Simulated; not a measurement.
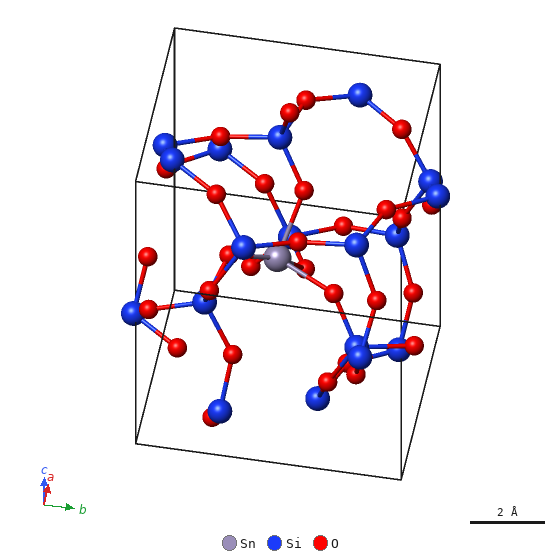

The image is a ball-and-stick drawing of a crystal, viewed from a general direction. Lines trace the edges of the supercell. The host is SiO2, in a cell of 36 sites, and the cell carries a charge of -1.

### Which defect is modelled here, and what are its neighbours?

Tin on a silicon site (a substitutional impurity). It is bonded to four O at about 2.0 Å.

Method used: DFT PBE, scalar-relativistic, plane waves, PAW. It ran with plane-wave cutoff 420 eV, 2×2×2 k-mesh, Gaussian smearing of 0.01 eV, collinear spins.

### Is a magnetic moment found?

Yes, a net moment of 1.0 μB per cell in this solution.

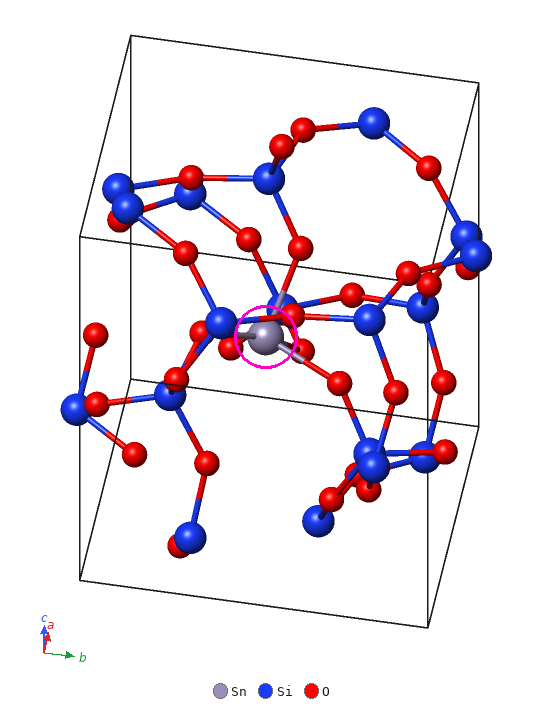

The same cell with a ring at the defect's site.

The atoms were relaxed in the host's cell with the program, DFT PBE, scalar-relativistic, plane waves, PAW.

Timing: the PBE relaxation behind this (36 atoms in its input) took 2.6 min (wall time) on 4 threads of Intel Xeon Platinum 8259CL (Skylake/Cascade Lake), with a peak memory of 1.7 GiB. The machine was shared, and the program was a development build.
